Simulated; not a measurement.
# CH₆AlBO: one molecule under many settings

How do the results and run time of CH₆AlBO respond when the settings are drawn wide?

The runs use an electronic-structure code, Gaussian basis; the settings change from run to run.

## Step 1: The molecule

The geometry comes from an earlier relaxation with PBE0-D4 in a triple-zeta def2 set; it is a stationary point, not always the lowest conformer.

SMILES `B[O][AlH][CH3]`, 10 atoms, charge 0, spin multiplicity 1.

Atoms are counted from 1 here; the program's logs count them from 0.

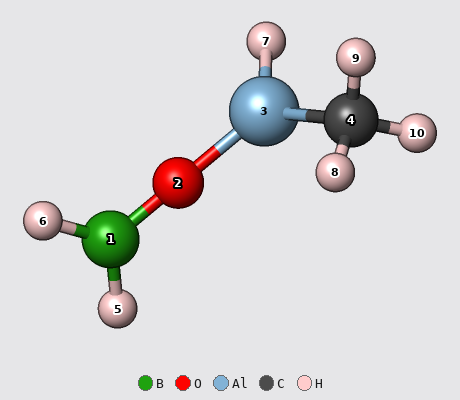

The structure; boron green, oxygen red, aluminium light blue, carbon dark grey, hydrogen pink; atoms are numbered from 1 in the order of the file.

## Step 2: revPBE/def2-TZVPP

This run has multiplicity 3, D4 dispersion, high accuracy.

Contents of in.yaml:

```yaml
crystal:
  periodic: [false, false, false]
  atoms:
    - {symbol: B, position_ang: [-0.645029, 2.244456, 0.602166]}
    - {symbol: O, position_ang: [0.038121, 1.150272, 0.275395]}
    - {symbol: Al, position_ang: [0.906597, -0.238751, -0.140803]}
    - {symbol: C, position_ang: [-0.057076, -1.893734, -0.445997]}
    - {symbol: H, position_ang: [-1.048252, 2.977744, -0.265436]}
    - {symbol: H, position_ang: [-0.856473, 2.491693, 1.762868]}
    - {symbol: H, position_ang: [2.472615, -0.059875, -0.247985]}
    - {symbol: H, position_ang: [-1.133206, -1.783052, -0.295533]}
    - {symbol: H, position_ang: [0.299742, -2.682593, 0.224289]}
    - {symbol: H, position_ang: [0.106062, -2.257258, -1.465964]}
basis:
  gaussian: {orbitals: def2-TZVPP}
magnetization: {spin_polarized: true, initial_magnetization: 2}
hamiltonian: {xc: {name: revPBE}, dispersion: d4}
accuracy: high
```

Command:

```bash
dft run in.yaml --threads 2 --pin off --events-out ev --progress --plain --max-ram 4352MiB
```

Output:

```text
Functional definition: revPBE
  name "revPBE"
  cite "Zhang & Yang, Phys. Rev. Lett. 80, 890 (1998) doi:10.1103/PhysRevLett.80.890"
  cite "Perdew, Burke & Ernzerhof, Phys. Rev. Lett. 77, 3865 (1996) doi:10.1103/PhysRevLett.77.3865"
  parameter kappa = 1.245
  parameter beta = 0.06672455060314922
  exchange = pbe_x(kappa = kappa, mu = beta*pi^2/3)
  correlation = pbe_c(beta = beta)
3804 factors; integrals over basis functions are off by at most 2.0e-8 eV
mean field evaluation 1: about -10425.6886 eV, gradient 6.8e1 eV
mean field evaluation 2: about -10108.3831 eV, gradient 1.9e2 eV
mean field evaluation 4: about -10436.5011 eV, gradient 5.0e1 eV
mean field evaluation 8: about -10448.9809 eV, gradient 1.3e1 eV
mean field evaluation 16: about -10451.3434 eV, gradient 4.3e-1 eV
mean field evaluation 32: about -10451.5490 eV, gradient 5.3e-7 eV
mean field evaluation 64: about -10449.3280 eV, gradient 1.1e0 eV
mean field -10451.54896577 eV, -384.0873401776 hartree, gradient 1.9e-8 eV, S^2 2.003116; 8 other end points of the search recorded, 0 dependent functions left out
reference -10451.54897177 eV, -384.0873403984 hartree; 20, 18 occupied and 199, 201 virtual orbitals, 3804 factors
Total energy: -10451.99320948 eV, -384.1036658329 hartree
```

Wall time 51 s (2 threads of Arm Neoverse V1, shared host); peak memory 1.3 GiB.

⟨S²⟩ 2.003.

## Step 3: CAM-B3LYP/def2-SVPD

Options: coordinates scaled by 1.05.

Contents of in.yaml:

```yaml
crystal:
  periodic: [false, false, false]
  atoms:
    - {symbol: B, position_ang: [-0.677281, 2.356679, 0.632275]}
    - {symbol: O, position_ang: [0.040027, 1.207786, 0.289165]}
    - {symbol: Al, position_ang: [0.951927, -0.250689, -0.147843]}
    - {symbol: C, position_ang: [-0.059930, -1.988421, -0.468297]}
    - {symbol: H, position_ang: [-1.100665, 3.126631, -0.278708]}
    - {symbol: H, position_ang: [-0.899297, 2.616277, 1.851011]}
    - {symbol: H, position_ang: [2.596246, -0.062869, -0.260384]}
    - {symbol: H, position_ang: [-1.189866, -1.872205, -0.310309]}
    - {symbol: H, position_ang: [0.314730, -2.816722, 0.235503]}
    - {symbol: H, position_ang: [0.111365, -2.370121, -1.539262]}
basis:
  gaussian: {orbitals: def2-SVPD}
hamiltonian: {xc: {name: CAM-B3LYP}}
output: {forces: true}
```

Same command.

Output (excerpt; [...] marks lines left out):

```text
Functional definition: CAM-B3LYP
  name "CAM-B3LYP"
  cite "Yanai, Tew & Handy, Chem. Phys. Lett. 393, 51 (2004) doi:10.1016/j.cplett.2004.06.011"
  cite "Iikura, Tsuneda, Yanai & Hirao, J. Chem. Phys. 115, 3540 (2001) doi:10.1063/1.1383587"
  cite "Becke, Phys. Rev. A 38, 3098 (1988) doi:10.1103/PhysRevA.38.3098"
  cite "Lee, Yang & Parr, Phys. Rev. B 37, 785 (1988) doi:10.1103/PhysRevB.37.785"
  cite "Vosko, Wilk & Nusair, Can. J. Phys. 58, 1200 (1980) doi:10.1139/p80-159"
[...]
  # Exact exchange under (alpha + beta erf(omega r))/r, Becke's under what is left of 1/r.
[...]
1135 factors; their error is unknown
515 factors; integrals over basis functions are off by at most 1.3e-5 eV
[...]
mean field -10450.53016731 eV, -384.0499000250 hartree, gradient 4.2e-5 eV, S^2 0.000000; 0 other end points of the search recorded, 0 dependent functions left out
[...]
Atom 0 at    -0.677281     2.356679     0.632275 Å, force     0.807302    -1.299876    -0.387433 eV/Å
Atom 1 at     0.040027     1.207786     0.289165 Å, force    -0.627822     0.985057     0.293841 eV/Å
Atom 2 at     0.951927    -0.250689    -0.147843 Å, force    -0.399555     0.339690     0.119514 eV/Å
Atom 3 at    -0.059930    -1.988421    -0.468297 Å, force    -0.079322    -0.217404    -0.047588 eV/Å
Atom 4 at    -1.100665     3.126631    -0.278708 Å, force     0.413866    -0.745037     0.819813 eV/Å
Atom 5 at    -0.899297     2.616277     1.851011 Å, force     0.230110    -0.278678    -1.126259 eV/Å
Atom 6 at     2.596246    -0.062869    -0.260384 Å, force    -1.059640    -0.116812     0.073564 eV/Å
Atom 7 at    -1.189866    -1.872205    -0.310309 Å, force     1.406657    -0.154903    -0.199136 eV/Å
Atom 8 at     0.314730    -2.816722     0.235503 Å, force    -0.471586     1.020065    -0.870562 eV/Å
Atom 9 at     0.111365    -2.370121    -1.539262 Å, force    -0.220009     0.467898     1.324246 eV/Å
Dipole moment:     0.068066    -0.339629    -0.087990 e Å
```

It took 3.8 s on 2 threads of Arm Neoverse V1, shared host.

Largest force 1.578 eV/Å, dipole 1.72 D.

## Step 4: B3LYP5/aug-pcseg-2

Set apart from the defaults: atoms shaken by 0.03 Å, a point charge of -1.00 e beside it, high accuracy.

Contents of in.yaml:

```yaml
crystal:
  periodic: [false, false, false]
  atoms:
    - {symbol: B, position_ang: [-0.667241, 2.296528, 0.590649]}
    - {symbol: O, position_ang: [0.068559, 1.169381, 0.278393]}
    - {symbol: Al, position_ang: [0.930511, -0.224599, -0.145457]}
    - {symbol: C, position_ang: [-0.046928, -1.861611, -0.454758]}
    - {symbol: H, position_ang: [-1.069264, 2.965816, -0.273792]}
    - {symbol: H, position_ang: [-0.849826, 2.475702, 1.714350]}
    - {symbol: H, position_ang: [2.430607, -0.025205, -0.282444]}
    - {symbol: H, position_ang: [-1.107341, -1.754248, -0.295200]}
    - {symbol: H, position_ang: [0.308369, -2.669917, 0.205616]}
    - {symbol: H, position_ang: [0.118148, -2.226501, -1.495200]}
basis:
  gaussian: {orbitals: aug-pcseg-2, point_charges: [{charge: -1.00, position_ang: [6.805, 0.330, -0.456]}]}
hamiltonian: {xc: {name: B3LYP5}}
accuracy: high
output: {forces: true}
```

Launched as before.

Output (excerpt; [...] marks lines left out):

```text
Functional definition: B3LYP5
  name "B3LYP5"
  cite "Stephens, Devlin, Chabalowski & Frisch, J. Phys. Chem. 98, 11623 (1994) doi:10.1021/j100096a001"
  cite "Becke, Phys. Rev. A 38, 3098 (1988) doi:10.1103/PhysRevA.38.3098"
  cite "Lee, Yang & Parr, Phys. Rev. B 37, 785 (1988) doi:10.1103/PhysRevB.37.785"
  cite "Vosko, Wilk & Nusair, Can. J. Phys. 58, 1200 (1980) doi:10.1139/p80-159"
[...]
4979 factors; integrals over basis functions are off by at most 3.7e-9 eV
[...]
mean field -10456.50410633 eV, -384.2694382346 hartree, gradient 7.6e-8 eV, S^2 0.000000; 0 other end points of the search recorded, 0 dependent functions left out
[...]
reference -10456.50415966 eV, -384.2694401943 hartree; 19, 19 occupied and 307, 307 virtual orbitals, 4979 factors
Total energy: -10456.50415966 eV, -384.2694401943 hartree
Atom 0 at    -0.667241     2.296528     0.590649 Å, force     1.634089    -2.556827    -0.797416 eV/Å
Atom 1 at     0.068559     1.169381     0.278393 Å, force    -1.312543     1.689782     0.327728 eV/Å
Atom 2 at     0.930511    -0.224599    -0.145457 Å, force    -0.135742     0.139461    -0.010087 eV/Å
Atom 3 at    -0.046928    -1.861611    -0.454758 Å, force     0.388470    -0.696529    -0.428067 eV/Å
Atom 4 at    -1.069264     2.965816    -0.273792 Å, force    -0.299011     0.538488    -0.520775 eV/Å
Atom 5 at    -0.849826     2.475702     1.714350 Å, force    -0.328795     0.462557     1.075037 eV/Å
Atom 6 at     2.430607    -0.025205    -0.282444 Å, force     0.699218     0.008346    -0.062307 eV/Å
Atom 7 at    -1.107341    -1.754248    -0.295200 Å, force    -0.479694     0.009559     0.005527 eV/Å
Atom 8 at     0.308369    -2.669917     0.205616 Å, force    -0.051033     0.198510    -0.163264 eV/Å
Atom 9 at     0.118148    -2.226501    -1.495200 Å, force    -0.114662     0.217283     0.573938 eV/Å
Dipole moment:     0.227366    -0.257740    -0.071767 e Å
```

Run time: 82 s. Hardware: 2 threads of Arm Neoverse V1, shared host; peak memory 3.4 GiB.

Largest force 3.137 eV/Å, dipole 1.69 D.

## Step 5: PBE/aug-pcseg-2

Options: multiplicity 3, atoms shaken by 0.03 Å, a point charge of 0.50 e beside it, D4 dispersion.

Contents of in.yaml:

```yaml
crystal:
  periodic: [false, false, false]
  atoms:
    - {symbol: B, position_ang: [-0.637243, 2.205918, 0.550171]}
    - {symbol: O, position_ang: [0.009380, 1.134560, 0.300270]}
    - {symbol: Al, position_ang: [0.883151, -0.273193, -0.124848]}
    - {symbol: C, position_ang: [-0.057534, -1.919566, -0.420872]}
    - {symbol: H, position_ang: [-1.069233, 2.959562, -0.261066]}
    - {symbol: H, position_ang: [-0.883190, 2.442481, 1.708837]}
    - {symbol: H, position_ang: [2.522248, -0.056273, -0.215170]}
    - {symbol: H, position_ang: [-1.173864, -1.766626, -0.283164]}
    - {symbol: H, position_ang: [0.316512, -2.733213, 0.261594]}
    - {symbol: H, position_ang: [0.056331, -2.258906, -1.459789]}
basis:
  gaussian: {orbitals: aug-pcseg-2, point_charges: [{charge: 0.50, position_ang: [5.971, -0.931, -0.965]}]}
magnetization: {spin_polarized: true, initial_magnetization: 2}
hamiltonian: {xc: {name: PBE}, dispersion: d4}
output: {forces: true}
```

The command is unchanged.

Output (excerpt; [...] marks lines left out):

```text
Functional definition: PBE
  name "PBE"
  cite "Perdew, Burke & Ernzerhof, Phys. Rev. Lett. 77, 3865 (1996) doi:10.1103/PhysRevLett.77.3865"
  parent pbe
[...]
1277 factors; their error is unknown
[...]
a density is far from that of the atoms, so the factors are made again for it
2027 factors; integrals over basis functions are off by at most 1.1e-3 eV
[...]
mean field -10445.59331445 eV, -383.8684740286 hartree, gradient 2.5e-6 eV, S^2 2.002813; 0 other end points of the search recorded, 0 dependent functions left out
[...]
reference -10445.59346167 eV, -383.8684794387 hartree; 20, 18 occupied and 306, 308 virtual orbitals, 2027 factors
Total energy: -10445.74044789 eV, -383.8738810829 hartree
Atom 0 at    -0.637243     2.205918     0.550171 Å, force    -0.666338     1.447150     0.410608 eV/Å
Atom 1 at     0.009380     1.134560     0.300270 Å, force     1.179107    -2.287256    -0.633382 eV/Å
Atom 2 at     0.883151    -0.273193    -0.124848 Å, force     1.523852    -0.496445    -0.130957 eV/Å
Atom 3 at    -0.057534    -1.919566    -0.420872 Å, force    -1.028063    -0.283507     0.407148 eV/Å
Atom 4 at    -1.069233     2.959562    -0.261066 Å, force    -0.541893     0.939078    -0.348081 eV/Å
Atom 5 at    -0.883190     2.442481     1.708837 Å, force    -0.524611     0.628527     0.746280 eV/Å
Atom 6 at     2.522248    -0.056273    -0.215170 Å, force    -0.593656    -0.116466    -0.047155 eV/Å
Atom 7 at    -1.173864    -1.766626    -0.283164 Å, force     1.000674    -0.278277     0.090418 eV/Å
Atom 8 at     0.316512    -2.733213     0.261594 Å, force    -0.371567     0.512356    -0.505792 eV/Å
Atom 9 at     0.056331    -2.258906    -1.459789 Å, force     0.173064    -0.116536    -0.021697 eV/Å
Dipole moment:    -1.128381    -0.059644     0.136794 e Å
```

It took 3.8 min on 2 threads of Arm Neoverse V1, shared host; peak memory 1.8 GiB.

Largest force 2.650 eV/Å, dipole 5.47 D, ⟨S²⟩ 2.003.

## Step 6: revPBE/x2c-TZVPPall

Contents of in.yaml:

```yaml
crystal:
  periodic: [false, false, false]
  atoms:
    - {symbol: B, position_ang: [-0.645029, 2.244456, 0.602166]}
    - {symbol: O, position_ang: [0.038121, 1.150272, 0.275395]}
    - {symbol: Al, position_ang: [0.906597, -0.238751, -0.140803]}
    - {symbol: C, position_ang: [-0.057076, -1.893734, -0.445997]}
    - {symbol: H, position_ang: [-1.048252, 2.977744, -0.265436]}
    - {symbol: H, position_ang: [-0.856473, 2.491693, 1.762868]}
    - {symbol: H, position_ang: [2.472615, -0.059875, -0.247985]}
    - {symbol: H, position_ang: [-1.133206, -1.783052, -0.295533]}
    - {symbol: H, position_ang: [0.299742, -2.682593, 0.224289]}
    - {symbol: H, position_ang: [0.106062, -2.257258, -1.465964]}
basis:
  gaussian: {orbitals: x2c-TZVPPall}
hamiltonian: {xc: {name: revPBE}}
```

Launched as before.

Output:

```text
Functional definition: revPBE
  name "revPBE"
  cite "Zhang & Yang, Phys. Rev. Lett. 80, 890 (1998) doi:10.1103/PhysRevLett.80.890"
  cite "Perdew, Burke & Ernzerhof, Phys. Rev. Lett. 77, 3865 (1996) doi:10.1103/PhysRevLett.77.3865"
  parameter kappa = 1.245
  parameter beta = 0.06672455060314922
  exchange = pbe_x(kappa = kappa, mu = beta*pi^2/3)
  correlation = pbe_c(beta = beta)
1122 factors; their error is unknown
mean field evaluation 1: about -10454.9104 eV, gradient 8.8e1 eV
mean field evaluation 2: about -10392.8245 eV, gradient 1.7e2 eV
mean field evaluation 4: about -10469.8959 eV, gradient 1.5e1 eV
mean field evaluation 8: about -10470.4318 eV, gradient 2.9e-1 eV
mean field evaluation 16: about -10470.4140 eV, gradient 1.3e-4 eV
mean field -10470.41397302 eV, -384.7806164071 hartree, gradient 5.1e-5 eV, S^2 0.000000; 0 other end points of the search recorded, 0 dependent functions left out
reference -10470.41403803 eV, -384.7806187962 hartree; 19, 19 occupied and 200, 200 virtual orbitals, 1122 factors
Total energy: -10470.41403803 eV, -384.7806187962 hartree
Relativity: scalar
```

It took 2.7 s on 2 threads of Arm Neoverse V1, shared host.

(Continued in part 2 of 2.)
